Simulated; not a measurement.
## Predicting a coupling of MnSe from a short series in U

One exchange coupling of MnSe was computed for several values of U. Fit a simple law to all rows but one, and predict the row left out.

Method: PBEsol with U = 4 eV on Mn d; plane-wave spin-polarised DFT, collinear, default PAW files, exchange couplings from one run's states.

### Step 1. Starting point

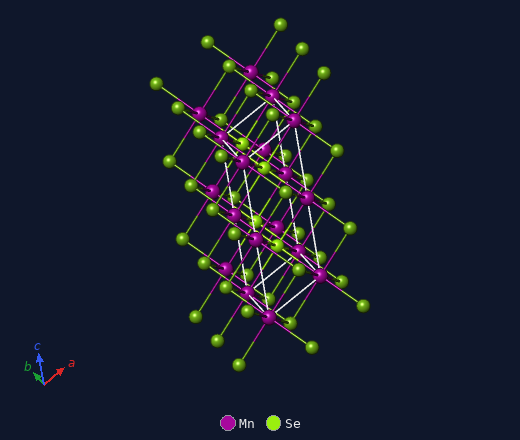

The cell as given, slightly off an axis (manganese purple, selenium green). 1×2×1 cells are drawn. Some periodic images of atoms are drawn too.

### Step 2. The reference run

input.yaml reads:

```yaml
crystal:
  lattice:
    - [0.0, 2.7342916492, 2.7342916492]
    - [2.7342916492, 0.0, 2.7342916492]
    - [5.4685832984, 5.4685832984, 0.0]
  atoms:
    - { symbol: Mn, position: [0.0, 0.0, 0.0], spin: 4.5 }
    - { symbol: Mn, position: [0.0, 0.0, 0.5], spin: -4.5 }
    - { symbol: Se, position: [0.5, 0.5, 0.25] }
    - { symbol: Se, position: [0.5, 0.5, 0.75] }
magnetization:
  spin_polarized: true
kpoints:
  mp_grid: { grid: [8, 8, 4] }
  band_path:
    path:
      - [0.0, 0.0, 0.0]
      - [0.0, 0.0, -0.5]
      - [0.3125, 0.625, 0.125]
      - [0.3125, 0.6875, 0.5]
      - [0.5, 0.5, 0.5]
      - [0.0, 0.0, 0.0]
      - [0.34375, 0.6875, 0.6875]
    npoints: 11
hamiltonian:
  xc: pbesol
  hubbard:
    sites: [{ species: Mn, l: d, u_eff: 4.0, starting_ns: occupation_matrices }]
    projectors: ortho-atomic
scf:
  occupations: { method: fermi_dirac, width: 0.1 }
  lower_state_search: "off"
output:
  write_bands: true
  eigenstates:
    nscf_kmesh: { grid: [8, 8, 4] }
    top_band: c62
    exchange_couplings: { magnetic: [{ species: Mn }] }
checkpoint:
  read: ground.run
```

Launch:

```bash
$ dft run input.yaml --threads 4 --pin off --max-ram 8192MiB --backend cpu --events-out ev --progress --plain --runs-dir out
```

Numbers of over 12 decimals in the logs are rounded to 6 here.

The log of the run:

```text
hamiltonian.hubbard.sites[].starting_ns: atoms 0, 1 take their starting occupation matrices from occupation_matrices, whose run converged
Engine: dft, aarch64-unknown-linux-gnu
Pseudopotentials: kind: paw
Pseudopotential: Mn, paw, valence charge 15, recommended cutoff 420 eV (normal), Mn.paw
Pseudopotential: Se, paw, valence charge 16, recommended cutoff 420 eV (normal), Se.paw
[...]
k-point 1 ↑: bands = [... 27 lower, 8.9847, 8.9847, 9.9746, 9.9746, 12.8356, 13.0263, 13.0263, 13.3071, ... 8 higher]
  k-point 2 ↑: bands = [... 27 lower, 8.8114, 8.8114, 10.1929, 10.1929, 12.7312, 12.9622, 12.9622, 13.5964, ... 8 higher]
  k-point 34 ↓: bands = [... 27 lower, 6.7938, 7.2115, 8.4355, 8.8321, 12.4771, 13.2525, 13.3289, 13.5319, ... 8 higher]
Occupation matrices written to <dir>
[key lines of the parts left out:]
SCF converged after 2 iterations
Magnetization: 0.0000 μB (31.0000 up, 31.0000 down)
Free energy (F): -18585.268419 eV
Fermi energy:    10.882007 eV
```

Run time: 3.3 min. Hardware: 4 threads of Arm Neoverse V1, shared host; peak memory 1.8 GiB.

The state is antiferromagnetic, the couplings are taken by the formula for constrained moments, and E = −Σ J_ij e_i·e_j over ordered pairs of unit vectors. The series follows the Mn–Mn pairs at 5.47 Å that are the strongest in this run. The other runs read the same saved state with another U_eff and converge it again.

### Step 3. The series

| U (eV) | J (meV) | mean-field temperature (K) | largest moment (μB) | cheapest rotation on the mesh | gap |
| --- | --- | --- | --- | --- | --- |
| 0 | -5.298 | 212 | 4.21 | not negative | open |
| 2.4 | ? | ? | ? | ? | ? |
| 4 | -1.72 | 54.6 | 4.48 | not negative | open |
| 5.6 | -0.5509 | 25.0 | 4.55 | negative | open |

The cheapest rotation is the lowest energy of a small turn of the moments; a negative one marks a state that is not the lowest by its couplings. Wanted: J at U = 2.4 eV.

### Step 4. The fit

As a first guess: antiferromagnetic exchange by virtual hops, direct or through an anion, goes as t²/(U + Δ) in its simplest form, with a hopping t and an offset Δ that U does not change. Then 1/|J| is a straight line in U: 1/|J| = a + b U.

| x = U | y = 1/\|J\| | x − x̄ | y − ȳ | fit |
| --- | --- | --- | --- | --- |
| 0 | 0.1888 | -3.20 | -0.673 | 0.05070 |
| 4 | 0.5814 | 0.800 | -0.280 | 1.065 |
| 5.6 | 1.815 | 2.4 | 0.953 | 1.470 |

With x̄ = 3.200 and ȳ = 0.8618, least squares gives b = Σ(x − x̄)(y − ȳ)/Σ(x − x̄)² = 0.2535 and a = ȳ − b x̄ = 0.05070. At x = 2.4 the line gives y = 0.6590, so J = -1.52 meV.

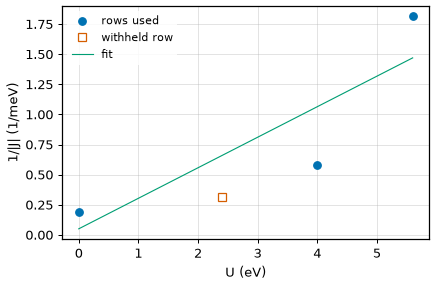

The straight-line fit, with the withheld run beside it.

### Step 5. Results

```
J predicted by the fit                     : -1.52 meV
J of the withheld run                      : -3.16 meV
mean-field temperature of the withheld run : 116 K
largest moment of the withheld run         : 4.40 μB
its cheapest rotation and gap              : not negative, open
```

What this shows: The fit predicts -1.52 meV, and the withheld run gave -3.16 meV: a miss of 52 %. The line holds the rows used within 273 % of J, so this law does not describe the series. No offset Δ is read from this fit. A straight line in J itself holds these rows as well or better (within 16 %), so the series does not single out the hopping form. In 4 of the 4 runs the program gave no Tyablikov temperature (mean unsettled, unstable interpolation and state not lowest). Where the cheapest rotation is negative the state is not the lowest by its own couplings, or nearly so, and the mean-field temperature can be that of another order; the fit is made on J alone.

**Limits.** Leaving out the upper third of the empty bands moves the rigid couplings by up to 12 % in these runs, a measure of how firm the rows are. Temperatures are mean-field values for classical spins, which lie above the model's own transition. Against total energies, these couplings put the other orders at 20 meV («antiferro q=(0,1/2,1/2) +−», self-consistent 25) and 25 meV («ferro +», self-consistent 33) a magnetic atom above «antiferro q=(0,0,1/2) +−» (free energies at a smearing of 0.1 eV; pairs out to 10.9 Å, the last 1 Å of which moves the sums by up to 0.055 meV; q in fractions of the reciprocal vectors of the smallest cell). The cell is a computed entry of a database, at its computed volume; whether it is the phase that this substance takes at low temperature was not checked, so the results belong to this structure alone. The program's own search for lower states was off in the run that this rests on.

[Logs and program files are shortened in this print: banners, set-up blocks, solver, clock and traceback lines can be left out without a mark of their own.]

[Logs are printed without paths, hosts, clocks, repeated set-up lines and the standing remarks that a program may print on its own settings, such as how far it seeks lower states.]

[Hosts, paths, dates, database ids (printed as entryN), source tags and the programs' standing remarks are cut or masked in the printed files.]

[Where a cell is said to come from a database of computed structures, the database is the Materials Project.]
